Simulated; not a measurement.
C$_{20}$N: geometry relaxation (part 1 of 3)

System: C$_{20}$N (slab, 21 atoms in the cell).
Method: DFT PBE, scalar-relativistic, plane waves, PAW, PAW set soft_1, spin-polarised.

The structure derives from an entry of the Crystallography Open Database. The input holds or restrains some coordinates. Forces given for the steps count only the free coordinates. Figures and captions count atoms from 1; the log counts them from 0 in places.

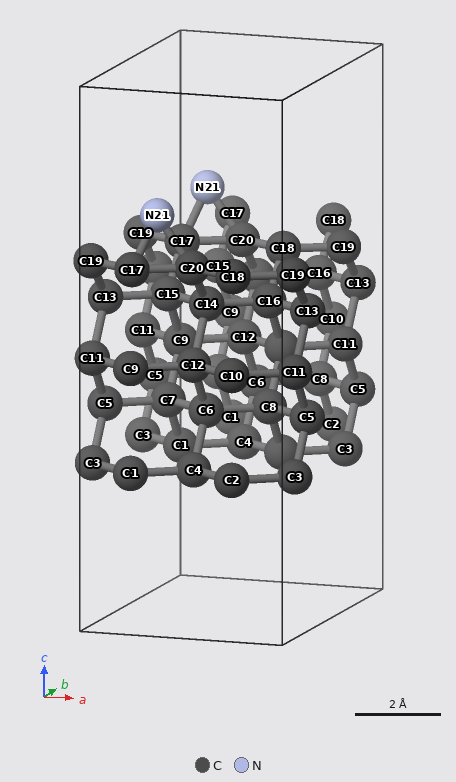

The input geometry (ball-and-stick view of the 1 × 2 repeat of the cell, with the vacuum cut short, seen slightly off an axis; atoms are numbered from 1 in the order of the input). An atom can appear more than once, as a periodic image.

Input file:
```yaml
crystal:
  lattice:
    - [5.0509324483, 0.0, 0.0]
    - [0.0, 3.5715485855, 0.0]
    - [0.0, 0.0, 20.3790411838]
  atoms:
    - { symbol: C, position: [0.25, 0.0, 0.1962800882] }
    - { symbol: C, position: [0.75, 0.0, 0.1962800882] }
    - { symbol: C, position: [0.0, 0.25, 0.1962800882] }
    - { symbol: C, position: [0.5, 0.25, 0.1962800882] }
    - { symbol: C, position: [0.0, 0.5, 0.2582424298] }
    - { symbol: C, position: [0.5, 0.5, 0.2582424298] }
    - { symbol: C, position: [0.25, 0.75, 0.2582424298] }
    - { symbol: C, position: [0.75, 0.75, 0.2582424298] }
    - { symbol: C, position: [0.25, 0.0024640196, 0.3199149154] }
    - { symbol: C, position: [0.75, 0.0024640196, 0.3199149154] }
    - { symbol: C, position: [0.0, 0.2475359804, 0.3199149154] }
    - { symbol: C, position: [0.5, 0.2475359804, 0.3199149154] }
    - { symbol: C, position: [0.0, 0.5097084332, 0.3835991953] }
    - { symbol: C, position: [0.5, 0.5097084332, 0.3835991953] }
    - { symbol: C, position: [0.25, 0.7402915668, 0.3835991953] }
    - { symbol: C, position: [0.75, 0.7402915668, 0.3835991953] }
    - { symbol: C, position: [0.25, 0.029493191, 0.4356947466] }
    - { symbol: C, position: [0.75, 0.029493191, 0.4356947466] }
    - { symbol: C, position: [0.0, 0.220506809, 0.4356947466] }
    - { symbol: C, position: [0.5, 0.220506809, 0.4356947466] }
    - { symbol: "N", position: [0.3333333333, 0.1961598576, 0.495590782], spin: 3.0 }
basis:
  ecutwfc: 420
kpoints:
  mp_grid: { grid: [5, 8, 1] }
hamiltonian:
  xc: pbe
  pseudopotentials: { kind: paw, paw: { folder: soft_1 } }
scf:
  occupations: { method: gaussian, width: 0.05 }
output:
  forces: true
  eigenvalues: true
  populations: true
  write_density: true
  write_potential: true
  elf: true
  volumetric_format: npy
magnetization:
  spin_polarized: true
relax:
  adjacent_minimum: "off"
  f_tol: 0.025
  max_steps: 16
  constraints:
    - { sites: [0, 1, 2, 3, 4, 5, 6, 7, 8, 9, 10, 11, 12, 13, 14, 15, 16, 17, 18, 19] }
    - { sites: [20], fix: xy }
efield:
  axis: 3
  dipole_correction: true
  ramp_width: 0.04
```

Hardware: 2 threads of AMD EPYC (Zen 5), 64 GiB of memory available, shared host.

Command:
```bash
dft run input.yaml --threads 2 --pin off --max-ram 6144MiB --backend cpu --events-out ev --progress --plain --runs-dir out
```

Output:
```
Engine: dft, x86_64-unknown-linux-gnu
Pseudopotentials: kind: paw
Pseudopotential: C, paw, valence charge 4, recommended cutoff 420 eV (normal), [file]
Pseudopotential: N, paw, valence charge 5, recommended cutoff 420 eV (normal), [file]
Functional definition: PBE
  parameter kappa = 0.804
  parameter beta = 0.06672455060314922
  exchange = pbe_x(kappa = kappa, mu = beta*pi^2/3)
  correlation = pbe_c(beta = beta)
Crystal: 21 atoms, lattice volume = 367.631 Å³
Basis set: ecut = 420 eV, 7175 PW (Γ), exchange–correlation on 72×48×288 points (8 copies of the dense FFT grid, shifted against one another)
Bands: 65, of which v1, the nominal top of the filled ones, is band 43 counted from 1 (42 counted from 0)
Symmetry: 1 space group operations
k-points: 21 of 40 (time reversal used)
Non-local potential: C, projectors of the file, l = 0: 2, l = 1: 2, l = 2: 1
Non-local potential: N, projectors of the file, l = 0: 2, l = 1: 2, l = 2: 1
PAW form: soft (Blöchl's): semilocal exchange-correlation on the pseudo side does not see the compensation charge
PAW one-centre angular grid: C, 110 points (default); XC on 64 Gauss nodes
PAW one-centre angular grid: N, 110 points (default); XC on 64 Gauss nodes
Initial density: superposition of atomic densities (neutral atoms: chi_scale 0, normalization atom)
Starting moments: Σ|m| = 3 μB on 1 of 21 sites
Initial wavefunctions: pseudopotential atomic-orbital guess
Functional: x = pbe(κ = 0.804, μ = 0.2195149727645171), c = pbe(β = 0.06672455060314922)
SCF iter   1: F=—  HF=-5388.823955 eV  |F-HF|=—  |Δ(HF+E_count)|=         —  Δρ=4.72e-2 (↑4.53e-2 ↓4.72e-2)  dr2=1.81e1  dr2_m=2.14e0  M=0.896 μB ∫|m|=1.465 μB  β_m=0.30  ethr=3.10e-3  p=-0.000 e·Å  D=-8.41e-7 V/Å  ΔV_dip=0.00 eV  dr2_dipole=9.89e-2  V_vac-E_F(+/−)=8.32/8.32 eV  ⟨swp⟩=8.6  Hψ=16216  notcnv=0  defer=394
efield: sawtooth ramp at fractional position 0.8259 (placed from the atoms, in the widest stretch of the axis that holds none; the zero of the levels goes with the place), width 0.0400; the density the first Hamiltonian is built on has a dipole p = -0.000 e·Å; the dipole correction subtracts the counter field D = -8.41e-7 V/Å, which shifts the + side's vacuum level by +0.00 eV against the − side's; the planar-averaged density in the ramp window peaks in size at 1.1e-6 e/Å³
preconditioner: auto → LDOS  [metal: Δε(μ)=0.036 eV  Ē_g=15.960 eV  σ=0.050 eV  W_gap=0.38  n_scr=48 (ndim 8)  ℏωp=17.9 eV  f_vac=0.572  D(μ)=4.46/eV (n_scr^D=18)]
spin=Collinear: LDOS preconditioning applied to the charge; magnetization (m = ρ↑ − ρ↓) channel mixes plain (no charge-response kernel on spin).
SCF iter   2: F=—  HF=-5385.691454 eV  |F-HF|=—  |Δ(HF+E_count)|=    3.13e0  Δρ=3.33e-2 (↑3.03e-2 ↓3.33e-2)  dr2=7.58e0  dr2_m=1.31e0  M=0.878 μB ∫|m|=1.391 μB  β_m=0.30  ethr=3.10e-3  p=0.052 e·Å  D=2.58e-2 V/Å  ΔV_dip=-0.53 eV  dr2_dipole=2.94e-1  V_vac-E_F(+/−)=7.28/7.81 eV  ⟨swp⟩=3.2  Hψ=5115  notcnv=0  defer=736  κ⁻¹=1.0e0(r=1)
SCF iter   3: F=—  HF=-5384.035588 eV  |F-HF|=—  |Δ(HF+E_count)|=    1.66e0  Δρ=1.83e-2 (↑1.55e-2 ↓1.83e-2)  dr2=7.92e-1  dr2_m=8.14e-1  M=0.859 μB ∫|m|=1.316 μB  β_m=0.30  ethr=3.10e-3  p=0.082 e·Å  D=4.02e-2 V/Å  ΔV_dip=-0.82 eV  dr2_dipole=1.64e-1  V_vac-E_F(+/−)=6.13/6.95 eV  ⟨swp⟩=3.3  Hψ=4195  notcnv=0  defer=736  κ⁻¹=3.6e-2(r=2)
SCF iter   4: F=—  HF=-5384.208102 eV  |F-HF|=—  |Δ(HF+E_count)|=   1.73e-1  Δρ=1.30e-2 (↑1.16e-2 ↓1.30e-2)  dr2=3.35e-1  dr2_m=4.84e-1  M=0.859 μB ∫|m|=1.305 μB  β_m=0.30  ethr=9.31e-4  p=0.032 e·Å  D=1.59e-2 V/Å  ΔV_dip=-0.32 eV  dr2_dipole=1.51e-1  V_vac-E_F(+/−)=6.28/6.61 eV  ⟨swp⟩=3.2  Hψ=4827  notcnv=0  defer=733  κ⁻¹=1.9e-2(r=3)
SCF iter   5: F=—  HF=-5384.346631 eV  |F-HF|=—  |Δ(HF+E_count)|=   1.39e-1  Δρ=9.87e-3 (↑8.97e-3 ↓9.87e-3)  dr2=2.54e-1  dr2_m=2.88e-1  M=0.870 μB ∫|m|=1.324 μB  β_m=0.30  ethr=3.94e-4  p=-0.004 e·Å  D=-1.82e-3 V/Å  ΔV_dip=0.04 eV  dr2_dipole=1.27e-1  V_vac-E_F(+/−)=6.45/6.41 eV  ⟨swp⟩=2.2  Hψ=2693  notcnv=0  defer=733  κ⁻¹=2.5e-4(r=4)
SCF iter   6: F=—  HF=-5384.432365 eV  |F-HF|=—  |Δ(HF+E_count)|=   8.57e-2  Δρ=7.02e-3 (↑7.02e-3 ↓7.01e-3)  dr2=1.96e-2  dr2_m=1.62e-1  M=0.934 μB ∫|m|=1.424 μB  β_m=0.30  ethr=2.99e-4  p=-0.071 e·Å  D=-3.50e-2 V/Å  ΔV_dip=0.71 eV  dr2_dipole=1.07e-4  V_vac-E_F(+/−)=6.78/6.07 eV  ⟨swp⟩=3.5  Hψ=3771  notcnv=0  defer=733  κ⁻¹=3.7e-5(r=5)
SCF iter   7: F=—  HF=-5384.483287 eV  |F-HF|=—  |Δ(HF+E_count)|=   5.09e-2  Δρ=6.20e-3 (↑5.48e-3 ↓6.20e-3)  dr2=1.70e-2  dr2_m=1.14e-1  M=0.934 μB ∫|m|=1.483 μB  β_m=1.20  ethr=2.30e-5  p=-0.052 e·Å  D=-2.57e-2 V/Å  ΔV_dip=0.52 eV  dr2_dipole=7.47e-3  V_vac-E_F(+/−)=6.65/6.13 eV  ⟨swp⟩=2.3  Hψ=4687  notcnv=0  defer=735
Mixer restart at iter 7: flushing history
spin-set hold released at iteration 7 (site moments contracting): the magnetisation degrees of freedom join the quasi-Newton model from the next iteration; the mixer history was flushed
SCF iter   8: F=—  HF=-5384.590851 eV  |F-HF|=—  |Δ(HF+E_count)|=   1.08e-1  Δρ=3.96e-3 (↑3.23e-3 ↓3.96e-3)  dr2=5.37e-2  dr2_m=3.91e-2  M=1.006 μB ∫|m|=1.871 μB  β_m=0.39  ethr=2.00e-5  p=-0.055 e·Å  D=-2.71e-2 V/Å  ΔV_dip=0.55 eV  dr2_dipole=1.80e-2  V_vac-E_F(+/−)=6.69/6.13 eV  ⟨swp⟩=3.1  Hψ=5326  notcnv=0  defer=736
density mixer auto → msr1: a metal under ldos (density of states about μ 0.94 of a free-electron gas's, 48 screened modes)
SCF iter   9: F=—  HF=-5384.626542 eV  |F-HF|=—  |Δ(HF+E_count)|=   3.57e-2  Δρ=4.22e-3 (↑3.63e-3 ↓4.22e-3)  dr2=2.65e-2  dr2_m=4.97e-2  M=1.004 μB ∫|m|=2.077 μB  β_m=0.69  ethr=2.00e-5  p=-0.060 e·Å  D=-2.94e-2 V/Å  ΔV_dip=0.60 eV  dr2_dipole=8.58e-3  V_vac-E_F(+/−)=6.71/6.11 eV  ⟨swp⟩=2.5  Hψ=3387  notcnv=0  defer=736
SCF iter  10: F=—  HF=-5384.807741 eV  |F-HF|=—  |Δ(HF+E_count)|=   1.81e-1  Δρ=4.07e-3 (↑4.07e-3 ↓3.94e-3)  dr2=1.28e-2  dr2_m=5.31e-2  M=0.910 μB ∫|m|=2.849 μB  β_m=0.85  ethr=2.00e-5  p=-0.074 e·Å  D=-3.62e-2 V/Å  ΔV_dip=0.74 eV  dr2_dipole=5.01e-3  V_vac-E_F(+/−)=6.75/6.02 eV  ⟨swp⟩=3.4  Hψ=5038  notcnv=0  defer=738
SCF iter  11: F=—  HF=-5384.931843 eV  |F-HF|=—  |Δ(HF+E_count)|=   1.24e-1  Δρ=2.59e-3 (↑2.01e-3 ↓2.59e-3)  dr2=4.45e-3  dr2_m=1.73e-2  M=0.905 μB ∫|m|=3.350 μB  β_m=0.57  ethr=1.51e-5  p=-0.091 e·Å  D=-4.47e-2 V/Å  ΔV_dip=0.91 eV  dr2_dipole=8.81e-5  V_vac-E_F(+/−)=6.77/5.86 eV  ⟨swp⟩=3.4  Hψ=6057  notcnv=0  defer=747
SCF iter  12: F=—  HF=-5384.970696 eV  |F-HF|=—  |Δ(HF+E_count)|=   3.89e-2  Δρ=8.68e-4 (↑8.68e-4 ↓7.62e-4)  dr2=1.62e-3  dr2_m=2.03e-3  M=0.916 μB ∫|m|=3.757 μB  β_m=0.77  ethr=5.24e-6  p=-0.105 e·Å  D=-5.17e-2 V/Å  ΔV_dip=1.05 eV  dr2_dipole=3.56e-5  V_vac-E_F(+/−)=6.78/5.72 eV  ⟨swp⟩=3.0  Hψ=6075  notcnv=0  defer=749
SCF iter  13: F=—  HF=-5384.968206 eV  |F-HF|=—  |Δ(HF+E_count)|=   2.49e-3  Δρ=9.01e-4 (↑9.01e-4 ↓8.18e-4)  dr2=5.36e-4  dr2_m=2.40e-3  M=0.920 μB ∫|m|=3.834 μB  β_m=0.88  ethr=1.90e-6  p=-0.111 e·Å  D=-5.46e-2 V/Å  ΔV_dip=1.11 eV  dr2_dipole=6.04e-6  V_vac-E_F(+/−)=6.78/5.67 eV  ⟨swp⟩=3.4  Hψ=5346  notcnv=0  defer=751
SCF iter  14: F=—  HF=-5384.972903 eV  |F-HF|=—  |Δ(HF+E_count)|=   4.70e-3  Δρ=4.03e-4 (↑4.03e-4 ↓4.01e-4)  dr2=5.20e-4  dr2_m=5.08e-4  M=0.919 μB ∫|m|=3.687 μB  β_m=0.77  ethr=6.31e-7  p=-0.107 e·Å  D=-5.25e-2 V/Å  ΔV_dip=1.07 eV  dr2_dipole=1.19e-4  V_vac-E_F(+/−)=6.78/5.71 eV  ⟨swp⟩=3.7  Hψ=5895  notcnv=0  defer=751
SCF iter  15: F=—  HF=-5384.973437 eV  |F-HF|=—  |Δ(HF+E_count)|=   5.34e-4  Δρ=3.18e-4 (↑2.43e-4 ↓3.18e-4)  dr2=1.96e-4  dr2_m=2.55e-4  M=0.920 μB ∫|m|=3.705 μB  β_m=0.83  ethr=6.12e-7  p=-0.106 e·Å  D=-5.22e-2 V/Å  ΔV_dip=1.06 eV  dr2_dipole=4.33e-5  V_vac-E_F(+/−)=6.78/5.71 eV  ⟨swp⟩=2.3  Hψ=3528  notcnv=0  defer=751
SCF iter  16: F=—  HF=-5384.973940 eV  |F-HF|=—  |Δ(HF+E_count)|=   5.03e-4  Δρ=1.15e-4 (↑1.05e-4 ↓1.15e-4)  dr2=8.12e-5  dr2_m=3.74e-5  M=0.920 μB ∫|m|=3.731 μB  β_m=0.81  ethr=2.31e-7  p=-0.107 e·Å  D=-5.26e-2 V/Å  ΔV_dip=1.07 eV  dr2_dipole=2.65e-5  V_vac-E_F(+/−)=6.78/5.71 eV  ⟨swp⟩=2.9  Hψ=3867  notcnv=0  defer=751
SCF iter  17: F=—  HF=-5384.974017 eV  |F-HF|=—  |Δ(HF+E_count)|=   7.69e-5  Δρ=3.37e-5 (↑2.02e-5 ↓3.37e-5)  dr2=1.26e-5  dr2_m=1.85e-6  M=0.920 μB ∫|m|=3.744 μB  β_m=0.75  ethr=1.84e-8  p=-0.106 e·Å  D=-5.24e-2 V/Å  ΔV_dip=1.07 eV  dr2_dipole=3.40e-6  V_vac-E_F(+/−)=6.78/5.71 eV  ⟨swp⟩=37.8  Hψ=42467  notcnv=0
SCF iter  18: F=—  HF=-5384.974018 eV  |F-HF|=—  |Δ(HF+E_count)|=   1.24e-6  Δρ=2.19e-5 (↑1.58e-5 ↓2.19e-5)  dr2=2.59e-6  dr2_m=1.10e-6  M=0.920 μB ∫|m|=3.745 μB  β_m=0.77  ethr=1.48e-8  p=-0.106 e·Å  D=-5.23e-2 V/Å  ΔV_dip=1.07 eV  dr2_dipole=1.01e-6  V_vac-E_F(+/−)=6.77/5.71 eV  ⟨swp⟩=19.8  Hψ=25969  notcnv=0
SCF iter  19: F=-5384.974020 eV  HF=-5384.974020 eV  |F-HF|=1.24e-7  |Δ(HF+E_count)|=   2.38e-6  Δρ=5.14e-6 (↑3.73e-6 ↓5.14e-6)  dr2=1.17e-7  dr2_m=5.11e-8  M=0.920 μB ∫|m|=3.747 μB  ethr=3.05e-9  p=-0.106 e·Å  D=-5.23e-2 V/Å  ΔV_dip=1.07 eV  dr2_dipole=7.31e-9  V_vac-E_F(+/−)=6.77/5.71 eV  ⟨swp⟩=16.2  Hψ=24749  notcnv=0
SCF 1 converged in 19 iterations: F = -5384.974020 eV  dr2 = 1.17e-7
  greatest PAW one-centre occupation: 0.841 electrons in one spin orbital (limit 2), on the N atom at site 20 (counted from 0), in its partial waves of l = 0
relax step   1: F+E_penalty+E_count = -5384.97402029 eV  Δ(F+E_penalty+E_count) = +0.000e0 eV  max|allowed force component| = 1.449e0 eV/Å  Δτ_max = 0.0000 Å  (19 SCF iters, dr2 threshold 1.56e-5 eV, accepted)
Initial density: handed on by an earlier stage of this run
Starting moments: Σ|m| = 3 μB on 1 of 21 sites; this step starts from the density that it was given
Initial wavefunctions: those handed on with the density
iter 1 solved again at ethr=1.70e-5 eV; its pass at ethr=3.10e-3 eV (dr2=1.45e-2 eV) is discarded
SCF iter   1: F=—  HF=-5384.992887 eV  |F-HF|=—  |Δ(HF+E_count)|=         —  Δρ=1.48e-3 (↑1.12e-3 ↓1.48e-3)  dr2=1.38e-2  dr2_m=3.01e-3  M=0.935 μB ∫|m|=3.765 μB  β_m=1.20  ethr=1.70e-5  p=-0.106 e·Å  D=-5.23e-2 V/Å  ΔV_dip=1.07 eV  dr2_dipole=9.52e-4  V_vac-E_F(+/−)=6.76/5.69 eV  ⟨swp⟩=2.0  Hψ=7732  notcnv=0  defer=712
efield: sawtooth ramp at fractional position 0.8259 (handed on by an earlier solve), width 0.0400; the density the first Hamiltonian is built on has a dipole p = -0.106 e·Å; the dipole correction subtracts the counter field D = -5.23e-2 V/Å, which shifts the + side's vacuum level by +1.07 eV against the − side's; the planar-averaged density in the ramp window peaks in size at 1.4e-6 e/Å³
preconditioner: auto → LDOS  [metal: Δε(μ)=0.038 eV  Ē_g=15.410 eV  σ=0.050 eV  W_gap=0.36  n_scr=48 (ndim 8)  ℏωp=17.9 eV  f_vac=0.582  D(μ)=1.55/eV (n_scr^D=4)]
spin=Collinear: LDOS preconditioning applied to the charge; magnetization (m = ρ↑ − ρ↓) channel mixes plain (no charge-response kernel on spin).
SCF iter   2: F=—  HF=-5384.994668 eV  |F-HF|=—  |Δ(HF+E_count)|=   1.78e-3  Δρ=6.58e-4 (↑5.34e-4 ↓6.58e-4)  dr2=5.81e-3  dr2_m=6.33e-5  M=0.935 μB ∫|m|=3.773 μB  β_m=0.32  ethr=1.62e-5  p=-0.107 e·Å  D=-5.25e-2 V/Å  ΔV_dip=1.07 eV  dr2_dipole=6.14e-4  V_vac-E_F(+/−)=6.76/5.69 eV  ⟨swp⟩=2.0  Hψ=3271  notcnv=0  defer=712
density mixer auto → msr1: a metal under ldos (density of states about μ 0.55 of a free-electron gas's, 48 screened modes)
SCF iter   3: F=—  HF=-5384.993667 eV  |F-HF|=—  |Δ(HF+E_count)|=   1.00e-3  Δρ=4.33e-4 (↑4.33e-4 ↓4.14e-4)  dr2=1.51e-3  dr2_m=3.08e-4  M=0.934 μB ∫|m|=3.776 μB  β_m=0.63  ethr=6.84e-6  p=-0.107 e·Å  D=-5.26e-2 V/Å  ΔV_dip=1.07 eV  dr2_dipole=2.38e-4  V_vac-E_F(+/−)=6.77/5.69 eV  ⟨swp⟩=1.9  Hψ=2360  notcnv=0  defer=712
SCF iter   4: F=—  HF=-5384.994120 eV  |F-HF|=—  |Δ(HF+E_count)|=   4.52e-4  Δρ=7.56e-5 (↑5.91e-5 ↓7.56e-5)  dr2=2.17e-5  dr2_m=7.65e-6  M=0.930 μB ∫|m|=3.772 μB  β_m=0.75  ethr=1.77e-6  p=-0.106 e·Å  D=-5.22e-2 V/Å  ΔV_dip=1.06 eV  dr2_dipole=3.92e-8  V_vac-E_F(+/−)=6.77/5.71 eV  ⟨swp⟩=2.0  Hψ=3540  notcnv=0  defer=712
SCF iter   5: F=-5384.994189 eV  HF=-5384.994188 eV  |F-HF|=1.41e-6  |Δ(HF+E_count)|=   6.79e-5  Δρ=2.75e-5 (↑2.75e-5 ↓2.15e-5)  dr2=4.04e-6  dr2_m=1.24e-6  M=0.929 μB ∫|m|=3.771 μB  ethr=2.56e-8  p=-0.106 e·Å  D=-5.22e-2 V/Å  ΔV_dip=1.06 eV  dr2_dipole=2.97e-7  V_vac-E_F(+/−)=6.77/5.71 eV  ⟨swp⟩=25.9  Hψ=32479  notcnv=0
SCF 2 converged in 5 iterations: F = -5384.994189 eV  dr2 = 4.04e-6
```

Time and hardware: the PBE relaxation behind this (21 atoms in its input) needed 1.8 min on 2 threads of AMD EPYC 9R45 (Zen 5). The machine was shared, so the time is rough. The program was a development build.
